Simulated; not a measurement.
## Si_i (6-fold void) (+3) in a 108-atom cell of SiC (P6_3mc)

How does the lattice of SiC (P6_3mc) respond to Si_i (6-fold void) at charge +3, and which states lie at the filling edge? The model is a cell of 108 host atoms with 1 Si put in.

Program: an electronic-structure code. Level of theory: plane-wave PAW DFT, r2SCAN; relaxation and single points of a defect supercell at fixed charge in a uniform background. Results are calculated unless marked as measured.

## 1. Starting point

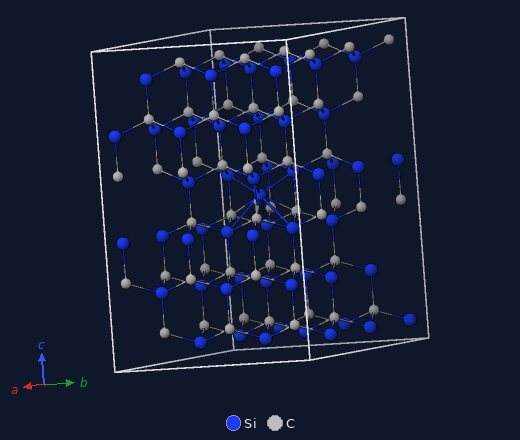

The starting structure, seen slightly off an axis (silicon blue, carbon light grey).

The cell holds 109 atoms: 55 Si and 54 C. Its edges and angles: a = 9.236 Å, b = 9.236 Å, c = 15.108 Å, α = 90.0°, β = 90.0°, γ = 120.0°. It derives from SiC (space group P6_3mc). Nearest the centre at fractional (0.111, 0.222, 0.437): Si109 at 0.00 Å, Si5 at 2.01 Å, Si53 at 2.01 Å, Si17 at 2.01 Å, C8 at 2.01 Å, C56 at 2.01 Å, C20 at 2.01 Å, Si74 at 2.37 Å. The cell carries charge +3.

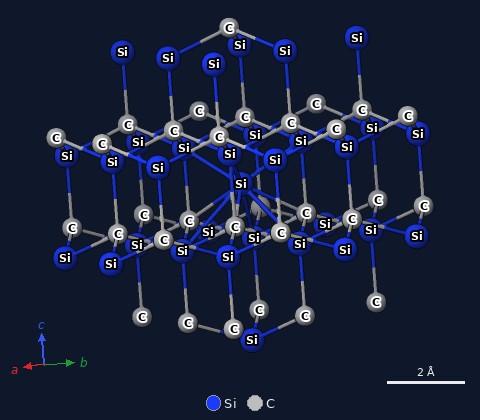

The atoms within 5 Å of the centre.

Known beforehand: the electronic dielectric constant, (7.09, 7.09, 7.35), and the static one, (10.43, 10.43, 10.95), computed on the host (DFPT, PBEsol, on the r2SCAN cell), and a cell off the functional's own equilibrium shifts the ionic part.

The cell's shortest repeat is 9.2 Å.

The run is spin-polarised, with the moment locked to 1 μB.

## 2. Geometry, r2SCAN

Each atom starts 0.05 Å or so off its site in a random direction: a symmetric start keeps its symmetry, and would miss off-centre moves and Jahn–Teller distortions. Forces are taken at one point at (¼, ¼, ¼). The cell holds 3 electrons fewer than the neutral one, with a uniform background that keeps it neutral on the whole. The electron count is odd, so at least one spin is unpaired; this run locks the moment at 1 μB.

Contents of qp3_M1.relax/input.yaml:

```yaml
crystal:
  lattice:
    - [3.07866498, 0.0, 0.0]
    - [-1.53933249, 2.66620208, 0.0]
    - [0.0, 0.0, 15.1078644]
  atoms:
    - { symbol: Si, position: [0.33333333, 0.66666667, 0.8329854] }
    - { symbol: Si, position: [0.66666667, 0.33333333, 0.3329854] }
    - { symbol: Si, position: [0.66666667, 0.33333333, 0.66650102] }
    - { symbol: Si, position: [0.33333333, 0.66666667, 0.16650102] }
    - { symbol: Si, position: [0.0, 0.0, 0.49972248] }
    - { symbol: Si, position: [0.0, 0.0, 0.99972248] }
    - { symbol: C, position: [0.0, 0.0, 0.87436694] }
    - { symbol: C, position: [0.0, 0.0, 0.37436694] }
    - { symbol: C, position: [0.33333333, 0.66666667, 0.70799668] }
    - { symbol: C, position: [0.66666667, 0.33333333, 0.20799668] }
    - { symbol: C, position: [0.66666667, 0.33333333, 0.54152848] }
    - { symbol: C, position: [0.33333333, 0.66666667, 0.04152848] }
  supercell: [3, 3, 1]
  defects:
    - { interstitial: { symbol: Si, position: [0.111111, 0.222222, 0.437048] } }
total_charge: 3
basis:
  ecutwfc: 500
  xc_grid: 2
hamiltonian:
  xc: r2scan
  pseudopotentials: { kind: paw, paw: { folder: soft_1 } }
kpoints:
  mp_grid: { grid: [1, 1, 1], shift: [0.25, 0.25, 0.25] }
magnetization:
  spin_polarized: true
  initial_magnetization: 1
  spin_locking: { lock_magnetization: hard }
scf:
  occupations: { method: fixed }
  max_iter: 80
output:
  forces: true
  charged_corrections:
    epsilon: [7.09, 7.09, 7.35]
    static_epsilon: [10.43, 10.43, 10.95]
relax:
  f_tol: 0.02
  max_steps: 80
  random_displacement: { amplitude: 0.05, seed: 5210 }
checkpoint:
  write: "../qp3_M1.relax.run"
  compress: false
  write_wavefunctions: true
  write_every: 100000
```

Launch:

```bash
dft run input.yaml --threads 4 --pin off --max-ram 15073MiB --backend cpu --events-out ev --progress --plain --runs-dir out
```

Numbers of over 12 decimals in the logs are rounded to 6 here.

Log:

```text
[... repeated set-up lines and file paths are left out, and long positions are rounded to six places ...]
Warning: This run holds its total moment fixed (magnetization.spin_locking.lock_magnetization: hard) and mixes its density by anderson or broyden (scf.mixing.algorithm, typed or taken by auto). [...]
Engine: dft, aarch64-unknown-linux-gnu
Pseudopotentials: kind: paw
Pseudopotential: Si, paw, valence charge 4, recommended cutoff 500 eV (meta_gga), soft_1/Si.paw
Pseudopotential: C, paw, valence charge 4, recommended cutoff 500 eV (meta_gga), soft_1/C.paw
Functional definition: r2SCAN
  parameter k0 = 0.174
  parameter k1 = 0.065
  parameter a1 = 4.9479
  exchange = r2scan_x(k0 = k0, k1 = k1, a1 = a1)
  correlation = r2scan_c
Crystal: 109 atoms, lattice volume = 1116.095 Å³
Basis set: ecut = 500 eV, 28399 PW (Γ), exchange–correlation on 144×144×240 points (8 copies of the dense FFT grid, shifted against one another)
Bands: 326, of which v1, the nominal top of the filled ones, is band 217 counted from 1 (216 counted from 0)
Symmetry: 1 space group operations
k-points: 1
Non-local potential: Si, projectors of the file, l = 0: 2, l = 1: 2, l = 2: 1
Non-local potential: C, projectors of the file, l = 0: 2, l = 1: 2, l = 2: 1
PAW form: soft (Blöchl's): semilocal exchange-correlation on the pseudo side does not see the compensation charge
PAW frozen core: Si, regenerated for the run's functional (the file was generated under x = pbe(κ = 0.804, μ = 0.219515), c = pbe(β = 0.066725))
PAW frozen core: C, regenerated for the run's functional (the file was generated under x = pbe(κ = 0.804, μ = 0.219515), c = pbe(β = 0.066725))
PAW one-centre angular grid: Si, 302 points (default); XC on 160 Gauss nodes
PAW one-centre angular grid: C, 302 points (default); XC on 219 of its mesh's 2255 points in the sphere
Initial density: superposition of atomic densities (chi_scale 0.1, normalization cell)
Starting moments: Σ|m| = 1 μB on 109 of 109 sites
Initial wavefunctions: pseudopotential atomic-orbital guess
Functional: x = r2scan, c = r2scan; τ floored in thin density (d = 2e-4 eV/Å³)
SCF iter   1: F=—  HF=-48867.443714 eV  |F-HF|=—  |Δ(HF+E_count)|=         —  Δρ=7.31e-2 (↑7.31e-2 ↓7.31e-2)  dr2=3.02e2  dr2_τ=7.49e0  dr2_m=6.10e-2  M=1.000 μB ∫|m|=1.013 μB  β_m=1.20  ethr=3.10e-3  ⟨swp⟩=5.0  Hψ=2230  notcnv=0  defer=210
preconditioner: auto → Resta (q_TF=auto, 2.330 Å⁻¹)  ε∞=3.8  [insulator: Δε(μ)=1.575 eV  Ē_g=13.710 eV  n_scr=244 (ndim 8)  ℏωp=23.1 eV  f_vac=0.000  ε∞_Penn≈3.8]
spin=Collinear: Resta preconditioning applied to the charge; magnetization (m = ρ↑ − ρ↓) channel mixes plain (no charge-response kernel on spin).
SCF iter   2: F=—  HF=-48807.741928 eV  |F-HF|=—  |Δ(HF+E_count)|=    5.97e1  Δρ=4.23e-2 (↑4.23e-2 ↓4.22e-2)  dr2=9.72e1  dr2_τ=4.13e-1  dr2_m=1.10e-3  M=1.000 μB ∫|m|=1.128 μB  β_m=1.20  ethr=3.10e-3  ⟨swp⟩=3.0  Hψ=1124  notcnv=0  defer=213  κ⁻¹=1.0e0(r=1)
SCF iter   3: F=—  HF=-48789.527540 eV  |F-HF|=—  |Δ(HF+E_count)|=    1.82e1  Δρ=1.60e-2 (↑1.59e-2 ↓1.60e-2)  dr2=8.32e0  dr2_τ=3.57e-2  dr2_m=1.48e-3  M=1.000 μB ∫|m|=1.195 μB  β_m=1.20  ethr=3.10e-3  ⟨swp⟩=3.0  Hψ=1119  notcnv=0  defer=212  κ⁻¹=5.9e-2(r=2)
SCF iter   4: F=—  HF=-48790.208596 eV  |F-HF|=—  |Δ(HF+E_count)|=   6.81e-1  Δρ=1.06e-2 (↑1.06e-2 ↓1.06e-2)  dr2=3.06e0  dr2_τ=1.52e-2  dr2_m=1.60e-4  M=1.000 μB ∫|m|=1.177 μB  β_m=1.20  ethr=1.92e-3  ⟨swp⟩=3.5  Hψ=774  notcnv=0  defer=215  κ⁻¹=4.6e-3(r=3)
SCF iter   5: F=—  HF=-48790.698061 eV  |F-HF|=—  |Δ(HF+E_count)|=   4.89e-1  Δρ=1.91e-3 (↑1.83e-3 ↓1.91e-3)  dr2=1.99e-1  dr2_τ=9.18e-4  dr2_m=4.32e-4  M=1.000 μB ∫|m|=1.155 μB  β_m=1.20  ethr=7.06e-4  ⟨swp⟩=4.5  Hψ=890  notcnv=0  defer=215  κ⁻¹=9.2e-5(r=4)
SCF iter   6: F=—  HF=-48790.694662 eV  |F-HF|=—  |Δ(HF+E_count)|=   3.40e-3  Δρ=7.37e-4 (↑7.37e-4 ↓7.31e-4)  dr2=2.31e-2  dr2_τ=3.81e-4  dr2_m=5.07e-4  M=1.000 μB ∫|m|=1.158 μB  β_m=1.20  ethr=4.60e-5  ⟨swp⟩=4.0  Hψ=948  notcnv=0  defer=215  κ⁻¹=4.9e-5(r=5)
SCF iter   7: F=—  HF=-48790.699709 eV  |F-HF|=—  |Δ(HF+E_count)|=   5.05e-3  Δρ=4.28e-4 (↑4.19e-4 ↓4.28e-4)  dr2=5.58e-3  dr2_τ=2.84e-5  dr2_m=2.47e-5  M=1.000 μB ∫|m|=1.154 μB  β_m=1.20  ethr=5.34e-6  ⟨swp⟩=4.0  Hψ=992  notcnv=0  defer=215  κ⁻¹=8.4e-6(r=6)
SCF iter   8: F=—  HF=-48790.700315 eV  |F-HF|=—  |Δ(HF+E_count)|=   6.05e-4  Δρ=2.21e-4 (↑2.21e-4 ↓2.17e-4)  dr2=1.23e-3  dr2_τ=7.67e-6  dr2_m=1.79e-5  M=1.000 μB ∫|m|=1.156 μB  β_m=1.20  ethr=1.29e-6  ⟨swp⟩=3.0  Hψ=885  notcnv=0  defer=215  κ⁻¹=3.8e-6(r=7)
SCF iter   9: F=—  HF=-48790.700938 eV  |F-HF|=—  |Δ(HF+E_count)|=   6.24e-4  Δρ=5.36e-5 (↑5.36e-5 ↓5.32e-5)  dr2=1.16e-4  dr2_τ=6.00e-7  dr2_m=1.47e-6  M=1.000 μB ∫|m|=1.156 μB  β_m=1.20  ethr=2.84e-7  ⟨swp⟩=2.5  Hψ=931  notcnv=0  defer=215  κ⁻¹=5.1e-7(r=8)
SCF iter  10: F=—  HF=-48790.700968 eV  |F-HF|=—  |Δ(HF+E_count)|=   2.97e-5  Δρ=2.14e-5 (↑2.03e-5 ↓2.14e-5)  dr2=1.56e-5  dr2_τ=1.17e-7  dr2_m=3.52e-7  M=1.000 μB ∫|m|=1.155 μB  β_m=1.20  ethr=2.68e-8  ⟨swp⟩=2.0  Hψ=856  notcnv=0  defer=215  κ⁻¹=2.2e-7(r=8)
SCF iter  11: F=—  HF=-48790.700966 eV  |F-HF|=—  |Δ(HF+E_count)|=   1.72e-6  Δρ=1.06e-5 (↑1.05e-5 ↓1.06e-5)  dr2=3.37e-6  dr2_τ=2.39e-8  dr2_m=6.84e-8  M=1.000 μB ∫|m|=1.154 μB  β_m=1.20  ethr=2.31e-9  ⟨swp⟩=4.0  Hψ=1653  notcnv=0  κ⁻¹=4.6e-7(r=8)
SCF iter  12: F=-48790.700966 eV  HF=-48790.700966 eV  |F-HF|=1.76e-7  |Δ(HF+E_count)|=   3.31e-7  Δρ=5.57e-6 (↑5.46e-6 ↓5.57e-6)  dr2=8.92e-7  dr2_τ=6.20e-9  dr2_m=1.15e-8  M=1.000 μB ∫|m|=1.155 μB  ethr=7.79e-10  ⟨swp⟩=3.0  Hψ=1524  notcnv=0
SCF 1 converged in 12 iterations: F = -48790.700966 eV  dr2 = 8.92e-7
  greatest PAW one-centre occupation: 0.811 electrons in one spin orbital (limit 2), on the Si atom at site 108 (counted from 0), in its partial waves of l = 0
relax step   1: F+E_penalty+E_count = -48790.70096605 eV  Δ(F+E_penalty+E_count) = +0.000e0 eV  max|allowed force component| = 1.012e1 eV/Å  Δτ_max = 0.0000 Å  (12 SCF iters, dr2 threshold 1.00e-5 eV, accepted)
[... the SCF cycles and remarks between the steps are left out from here to the last step ...]
relax step   2: F+E_penalty+E_count = -48798.10510375 eV  Δ(F+E_penalty+E_count) = -7.404e0 eV  max|allowed force component| = 2.747e0 eV/Å  Δτ_max = 0.1801 Å  (8 SCF iters, dr2 threshold 1.00e-4 eV, accepted)
relax step   3: F+E_penalty+E_count = -48799.83817306 eV  Δ(F+E_penalty+E_count) = -1.733e0 eV  max|allowed force component| = 8.882e-1 eV/Å  Δτ_max = 0.2000 Å  (8 SCF iters, dr2 threshold 1.00e-4 eV, accepted)
[...]
SCF iter   5: F=—  HF=-48800.043463 eV  |F-HF|=—  |Δ(HF+E_count)|=   4.44e-4  Δρ=6.23e-5 (↑6.13e-5 ↓6.23e-5)  dr2=9.06e-5  dr2_τ=1.13e-6  dr2_m=1.25e-6  M=1.000 μB ∫|m|=1.164 μB  β_m=1.20  ethr=2.55e-7  ⟨swp⟩=2.0  Hψ=878  notcnv=0  defer=213  κ⁻¹=2.8e-4(r=4)
SCF iter   6: F=—  HF=-48800.043052 eV  |F-HF|=—  |Δ(HF+E_count)|=   4.11e-4  Δρ=2.01e-5 (↑2.00e-5 ↓2.01e-5)  dr2=1.31e-5  dr2_τ=8.39e-8  dr2_m=1.66e-7  M=1.000 μB ∫|m|=1.165 μB  β_m=1.20  ethr=2.09e-8  ⟨swp⟩=2.0  Hψ=871  notcnv=0  defer=213  κ⁻¹=1.1e-4(r=5)
SCF iter   7: F=—  HF=-48800.043061 eV  |F-HF|=—  |Δ(HF+E_count)|=   8.99e-6  Δρ=8.41e-6 (↑8.39e-6 ↓8.41e-6)  dr2=1.98e-6  dr2_τ=1.47e-8  dr2_m=3.33e-8  M=1.000 μB ∫|m|=1.165 μB  β_m=1.20  ethr=3.03e-9  ⟨swp⟩=2.5  Hψ=878  notcnv=0  defer=213  κ⁻¹=9.3e-6(r=6)
SCF iter   8: F=—  HF=-48800.043063 eV  |F-HF|=—  |Δ(HF+E_count)|=   2.05e-6  Δρ=4.56e-6 (↑4.53e-6 ↓4.56e-6)  dr2=4.13e-7  dr2_τ=3.55e-9  dr2_m=8.24e-9  M=1.000 μB ∫|m|=1.165 μB  β_m=1.20  ethr=4.58e-10  ⟨swp⟩=2.5  Hψ=878  notcnv=0  defer=213  κ⁻¹=2.6e-6(r=7)
SCF iter   9: F=—  HF=-48800.043063 eV  |F-HF|=—  |Δ(HF+E_count)|=   4.32e-7  Δρ=2.25e-6 (↑2.25e-6 ↓2.24e-6)  dr2=1.20e-7  dr2_τ=8.76e-10  dr2_m=1.06e-9  M=1.000 μB ∫|m|=1.165 μB  β_m=1.20  ethr=2.31e-11  ⟨swp⟩=5.0  Hψ=1959  notcnv=0  κ⁻¹=5.5e-7(r=8)
SCF iter  10: F=—  HF=-48800.043063 eV  |F-HF|=—  |Δ(HF+E_count)|=   1.41e-7  Δρ=5.99e-7 (↑5.99e-7 ↓5.90e-7)  dr2=1.06e-8  dr2_τ=9.13e-11  dr2_m=4.86e-10  M=1.000 μB ∫|m|=1.165 μB  β_m=1.20  ethr=2.31e-11  ⟨swp⟩=3.5  Hψ=1527  notcnv=0  κ⁻¹=1.5e-7(r=8)
SCF iter  11: F=-48800.043063 eV  HF=-48800.043063 eV  |F-HF|=7.13e-10  |Δ(HF+E_count)|=   9.94e-9  Δρ=2.51e-7 (↑2.49e-7 ↓2.51e-7)  dr2=2.54e-9  dr2_τ=1.23e-11  dr2_m=3.29e-11  M=1.000 μB ∫|m|=1.165 μB  ethr=2.46e-12  ⟨swp⟩=3.5  Hψ=1527  notcnv=0
SCF 7 converged in 11 iterations: F = -48800.043063 eV  dr2 = 2.54e-9
relax step   7: F+E_penalty+E_count = -48800.04306340 eV  Δ(F+E_penalty+E_count) = -3.618e-3 eV  max|allowed force component| = 1.164e-2 eV/Å  Δτ_max = 0.0084 Å  (11 SCF iters, accepted)
NSCF: frozen V_eff on 1 k-points
the band table was solved once a step of the walk had ended and its energy, with any forces and stress, was formed, with the checks that follow a solve (3464 applications of the Hamiltonian). They found nothing against the state; [...]
iter 1 solved again at ethr=1.00e-12 eV; its pass at ethr=3.10e-3 eV (dr2=2.54e-9 eV) is discarded
SCF iter   1: F=—  HF=-48800.043063 eV  |F-HF|=—  |Δ(HF+E_count)|=         —  Δρ=2.52e-7 (↑2.49e-7 ↓2.52e-7)  dr2=2.54e-9  dr2_τ=1.23e-11  dr2_m=3.31e-11  M=1.000 μB ∫|m|=1.165 μB  β_m=1.20  ethr=1.00e-12  ⟨swp⟩=2.5  Hψ=2199  notcnv=0
SCF iter   2: F=-48800.043063 eV  HF=-48800.043063 eV  |F-HF|=7.57e-10  |Δ(HF+E_count)|=  5.46e-10  Δρ=1.82e-7 (↑1.82e-7 ↓1.82e-7)  dr2=1.28e-9  dr2_τ=4.66e-12  dr2_m=2.47e-12  M=1.000 μB ∫|m|=1.165 μB  ethr=1.00e-12  ⟨swp⟩=2.0  Hψ=1051  notcnv=0
SCF 8 converged in 2 iterations: F = -48800.043063 eV  dr2 = 1.28e-9
NSCF: frozen V_eff on 1 k-points
the band table was solved once a step of the walk had ended and its energy, with any forces and stress, was formed, with the checks that follow a solve (2139 applications of the Hamiltonian). They found nothing against the state; [...]
SCF converged after 2 iterations
Stability not checked: this state was not tested for a lower state beside it, because the mixer in use, unlike msr1, does not test its closes by its own steps (another_mixer; see scf.mixing.algorithm and scf.lower_state_search)
Magnetization: 1.0000 μB (217.0000 up, 216.0000 down)
Absolute magnetization: 1.1673 μB (∫|ρ↑−ρ↓|, with the PAW one-centre terms)
Spin contamination: 0.0043 ħ² per cell (⟨S²⟩ above its minimum at these occupations)
Per-site moments (μB) at R_I (Å): [(8.00083952993454e-5, 0.773849), (0.000352612, 0.745616), (0.00253244, 0.772206), [... 106 left out ...]
Free energy (F): -48800.043063 eV
Harris-Foulkes:  -48800.043063 eV  (|F-HF|=7.57e-10)
Internal energy: -48800.043063 eV  (E = F + TS)
E sigma→0 (E₀):  -48800.043063 eV
Fermi energy:    10.208708 (↑ 10.208708, ↓ 9.402173) eV
--- Per-component energies (eV) ---
  E_band       = 1411.614810
  E_kinetic    = 7225.523627
  E_local      = -5102.663902  (includes V_loc(G=0)·N_el)
  E_nonlocal   = 2393.714764
  E_hartree    = 1742.128033
  E_xc         = -5507.841721
  E_vxc        = -6381.436461  (∫ρ·V_xc dr)
  E_paw        = -33990.665958  (= ΣΔE_a)
  E_vpaw       = -504.312728  (= ΣTr[D̂ρ^β])
  E_aug_tail   = 0.000816  (compensation charges beyond the density's cutoff)
  E_vtau       = 296.532491  (kinetic-family band-sum trace: ∫τ·v_τ [+ j·A + Jᵃ·Aᵃ] dr)
  E_ewald      = -15554.697112
  E_core_change = -5.541610  (= ΣΔE_core)
  E_smearing   = -0.000000  (= −TS)
  E_closure    = 0.000000  (closes the sum)
  E_deformation_potential = 54.919618  (in the stress; not in F)
  Σ components = -48800.043063   (vs F -48800.043063, Δ=0.00e0)
--- Forces (eV/Å), atoms counted from 1 ---
  atom   1  Si     0.00026722     0.00008456    -0.00482795
  atom   2  Si     0.00563663    -0.00382976    -0.00193720
  [... 2 atoms left out ...]
  atom   5  Si     0.00077543    -0.00134724    -0.00106703
  [... 2 atoms left out ...]
  atom   8  C      0.00242904    -0.00342767    -0.00825490
  [... 5 atoms left out ...]
  atom  14  Si    -0.00066758    -0.00388590     0.00185375
  [... 2 atoms left out ...]
  atom  17  Si    -0.00241468     0.00024212     0.00132054
  [... 2 atoms left out ...]
  atom  20  C     -0.00928800     0.00557128    -0.01014569
  [... 32 atoms left out ...]
  atom  53  Si     0.00376669    -0.00111057    -0.00427950
  [... 2 atoms left out ...]
  atom  56  C      0.00684658     0.00266506    -0.00475099
  [... 17 atoms left out ...]
  atom  74  Si     0.00412291     0.00238348     0.00247023
  [... 34 atoms left out ...]
  atom 109  Si    -0.00583141     0.00051905    -0.00091263
  max |Σ_I F_I| component: 1.55e-2 eV/Å
--- Charged-cell corrections in eV (Makov–Payne, q = +3.000 e, ε = [10.430, 10.430, 10.950]) ---
  F (periodic)     = -48800.043063  (uncorrected; the corrections below are reported, never added to it)
  E_corr1          = +1.498704  (monopole, q²α_M/2ε̄L, of the cell on which ε is isotropic)
  F Makov-Payne    = -48798.544359  (F + E_corr1; no measured alignment; for a localised charge, not one spread in a band: unchecked)
  no potential alignment in this run, which stands beside a crystal: run the host's input off dft write-host-input, and read the two finished runs by dft place-levels (neither reads a slab, a wire or a sheet, whose cell leaves a vacuum)
--- Band table (eV) ---
  k-point 0 ↑: bands = ["-7.5957", "-6.3081", "-6.0181", "-5.9582", [... 318 left out ...] "18.2320", "18.2852", "18.3136", "18.3457"]
  k-point 0 ↓: bands = ["-7.4850", "-6.2906", "-6.0017", "-5.9442", [... 318 left out ...] "18.2500", "18.2971", "18.3247", "18.3551"]
--- Relaxed structure (7 steps of the walk, 6 accepted, 0 SCFs on fresh bases) ---
  F+E_penalty+E_count = -48800.04306340 eV   max|allowed force component| = 1.164e-2 eV/Å
  atoms:
    - { symbol: Si, position: [0.111413, 0.221990, 0.834252] }
    - { symbol: Si, position: [0.231501, 0.101827, 0.323510] }
    [... 2 atoms left out ...]
    - { symbol: Si, position: [-0.004423, -0.006865, 0.510574] }
    [... 2 atoms left out ...]
    - { symbol: C, position: [0.001247, 0.005035, 0.373709] }
    [... 5 atoms left out ...]
    - { symbol: Si, position: [0.232436, 0.465972, 0.323406] }
    [... 2 atoms left out ...]
    - { symbol: Si, position: [-0.004165, 0.337751, 0.510769] }
    [... 2 atoms left out ...]
    - { symbol: C, position: [0.001564, 0.331899, 0.373915] }
    [... 32 atoms left out ...]
    - { symbol: Si, position: [0.340407, 0.338042, 0.510610] }
    [... 2 atoms left out ...]
    - { symbol: C, position: [0.328326, 0.332140, 0.373664] }
    [... 17 atoms left out ...]
    - { symbol: Si, position: [0.867445, 0.100977, 0.323408] }
    [... 34 atoms left out ...]
    - { symbol: Si, position: [0.110351, 0.223135, 0.413291] }
```

The job ended after 8.8 min (4 threads of Arm Neoverse V2, shared host; peak memory 5.3 GiB; 35 min of CPU time).

[end of part 1 of 2]

[Logs are printed without paths, hosts, clocks, repeated set-up lines and the standing remarks that a program may print on its own settings, such as how far it seeks lower states.]

[Hosts, paths, dates, database ids (printed as entryN), source tags and the programs' standing remarks are cut or masked in the printed files.]

[A defect's name tells the site on which it was built; relaxed atoms can leave that site.]

[For some hosts the program warned that the k-mesh of the response run may be too coarse for force constants and the static dielectric constant; such warnings are not shown here.]
